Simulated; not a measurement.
Geometry relaxation of HF

The run: geometry relaxation of HF. Method and program: RKS PBE0-D4/def2-TZVP.

Figures and captions count atoms from 1; the log counts them from 0 in places.

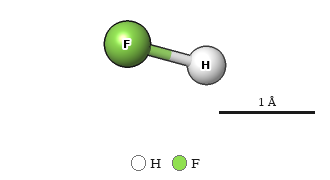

Figure 1. The structure as given in the input (ball-and-stick view, seen at a tilt). Bond lengths as drawn: F–H 0.92 Å.

Input
```yaml
crystal:
  periodic: [false, false, false]
  atoms:
    - {symbol: H, position_ang: [0.828757, 0.965260, 1.664809]}
    - {symbol: F, position_ang: [1.581845, 1.430700, 1.399431]}
basis:
  gaussian: {orbitals: def2-TZVP}
hamiltonian: {xc: pbe0, dispersion: d4}
relax: {f_tol: 0.005, max_steps: 200}
```

Machine: 4 threads of AMD EPYC, 23 GiB of memory available, shared host.

Run as:
```bash
dft run in.yaml --threads 4 --pin off --events-out ev --progress --plain --max-ram 9574MiB
```

Output
```
Functional definition: PBE0
  name "PBE0"
  cite "Adamo & Barone, J. Chem. Phys. 110, 6158 (1999) doi:10.1063/1.478522"
  cite "Perdew, Burke & Ernzerhof, Phys. Rev. Lett. 77, 3865 (1996) doi:10.1103/PhysRevLett.77.3865"
  parent pbe
  parameter a = 0.25
  parameter kappa = 0.804
  parameter beta = 0.06672455060314922
  exchange = (1 - a)*pbe_x(kappa = kappa, mu = beta*pi^2/3) + a*exact_x
  correlation = pbe_c(beta = beta)
200 factors; their error is unknown
mean field evaluation 1: about -2730.4217 eV, gradient 3.2e1 eV
mean field evaluation 2: about -2729.1530 eV, gradient 4.5e1 eV
mean field evaluation 4: about -2731.7885 eV, gradient 1.2e-1 eV
mean field evaluation 8: about -2731.8012 eV, gradient 1.2e-2 eV
mean field -2731.80117436 eV, -100.3918414763 hartree, gradient 6.9e-6 eV, S^2 0.000000; 0 other end points of the search recorded, 0 dependent functions left out
the calculation of the forces begins
reference -2731.80118286 eV, -100.3918417886 hartree; 5, 5 occupied and 32, 32 virtual orbitals, 200 factors
relax step   1: F+E_penalty+E_count = -2731.80268902 eV  Δ(F+E_penalty+E_count) = +0.000e0 eV  max|allowed force component| = 2.035e-1 eV/Å  Δτ_max = 0.0000 Å  (21 SCF iters, accepted)
these checks for a lower state are left out or cut short: starts, cluster_reference, orbital_swaps, neighbouring_geometries, increment
200 factors; their error is unknown
mean field evaluation 16: about -2731.7890 eV, gradient 1.5e-4 eV
mean field -2731.80167832 eV, -100.3918599965 hartree, gradient 2.5e-5 eV, S^2 0.000000; 0 other end points of the search recorded, 0 dependent functions left out
the calculation of the forces begins
reference -2731.80168677 eV, -100.3918603071 hartree; 5, 5 occupied and 32, 32 virtual orbitals, 200 factors
relax step   2: F+E_penalty+E_count = -2731.80319189 eV  Δ(F+E_penalty+E_count) = -5.029e-4 eV  max|allowed force component| = 4.142e-2 eV/Å  Δτ_max = 0.0017 Å  (25 SCF iters, accepted)
these checks for a lower state are left out or cut short: starts, cluster_reference, orbital_swaps, neighbouring_geometries, increment
200 factors; their error is unknown
mean field -2731.80169997 eV, -100.3918607921 hartree, gradient 2.5e-5 eV, S^2 0.000000; 0 other end points of the search recorded, 0 dependent functions left out
the calculation of the forces begins
reference -2731.80170841 eV, -100.3918611022 hartree; 5, 5 occupied and 32, 32 virtual orbitals, 200 factors
relax step   3: F+E_penalty+E_count = -2731.80321326 eV  Δ(F+E_penalty+E_count) = -2.137e-5 eV  max|allowed force component| = 4.486e-4 eV/Å  Δτ_max = 0.0004 Å  (25 SCF iters, accepted)
200 factors; their error is unknown
mean field evaluation 32: about -2731.7890 eV, gradient 2.0e-5 eV
```

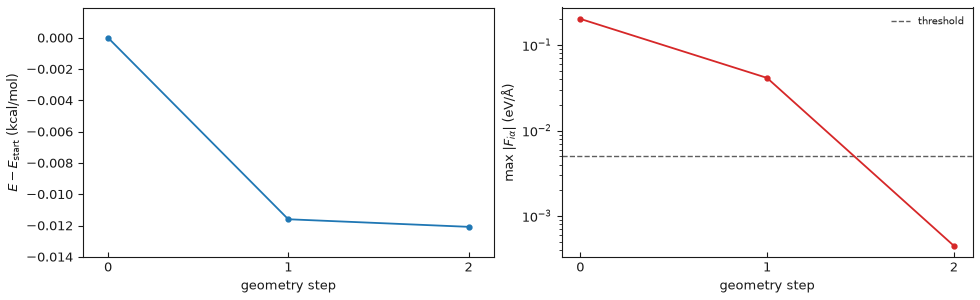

Figure 2. Progress of the relaxation, step by step (the first geometry is step 0 here and step 1 in the log). The atoms keep their places after the best rigid fit (all moves are under 0.005 Å). Among the contacts that change: H1–F2 0.924 → 0.920 Å. Over 2 geometry steps the energy falls by 0.01 kcal/mol. The largest force component goes from 0.2 to 0.00045 eV/Å. (Atoms are counted from 1 in the order of the input.)

```
mean field -2731.80169997 eV, -100.3918607921 hartree, gradient 2.5e-5 eV, S^2 0.000000; 1 other end points of the search recorded, 0 dependent functions left out
the calculation of the forces begins
reference -2731.80170841 eV, -100.3918611022 hartree; 5, 5 occupied and 32, 32 virtual orbitals, 200 factors
Total energy: -2731.80322170 eV, -100.3919167146 hartree
Atom 0 at     0.830462     0.966314     1.664208 Å, force    -0.000449    -0.000277     0.000158 eV/Å
Atom 1 at     1.580140     1.429646     1.400032 Å, force     0.000449     0.000277    -0.000158 eV/Å
Dipole moment:    -0.326600    -0.201853     0.115089 e Å
```

Trajectory as extended XYZ (Å, eV, eV/Å), 3 frames, from step=1 to step=3
```
2
Properties=species:S:1:pos:R:3:forces:R:3 step=1 energy=-2731.80269
H     0.8288    0.9653    1.6648    0.2035   0.1258  -0.0717
F     1.5818    1.4307    1.3994   -0.2035  -0.1258   0.0717
2
Properties=species:S:1:pos:R:3:forces:R:3 step=2 energy=-2731.80319
H     0.8301    0.9661    1.6643    0.0414   0.0256  -0.0146
F     1.5805    1.4299    1.3999   -0.0414  -0.0256   0.0146
2
Properties=species:S:1:pos:R:3:forces:R:3 step=3 energy=-2731.80321
H     0.8305    0.9663    1.6642   -0.0004  -0.0003   0.0002
F     1.5801    1.4296    1.4000    0.0004   0.0003  -0.0002
```

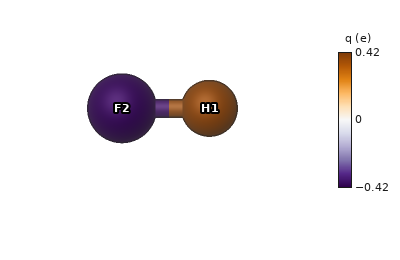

Figure 3. Mulliken charges, as the colour of each atom (ball-and-stick view, seen on its broad side; atoms are numbered from 1 in the order of the input). By element: H +0.40 and F −0.40 e.

Results in brief

```json
{"quantity": "outcome", "value": "converged"}
{"quantity": "total energy", "value": "−2731.8032 eV"}
{"quantity": "mean-field energy", "value": "−2731.8017 eV"}
{"quantity": "dispersion energy", "value": "−0.0015 eV"}
{"quantity": "SCF solution under orbital rotations", "value": "stable"}
{"quantity": "largest force (length of the vector) at the end", "value": "0.001 eV/Å"}
{"quantity": "dipole moment", "value": "1.93 D"}
{"quantity": "peak memory", "value": "0.42 GiB"}
```

Run time: the PBE0-D4/def2-TZVP relaxation behind this (2 atoms in its input) took 0.25 s (wall time) on 4 threads of AMD EPYC 9B45. The machine was shared, so the time is rough. The program was a development build.
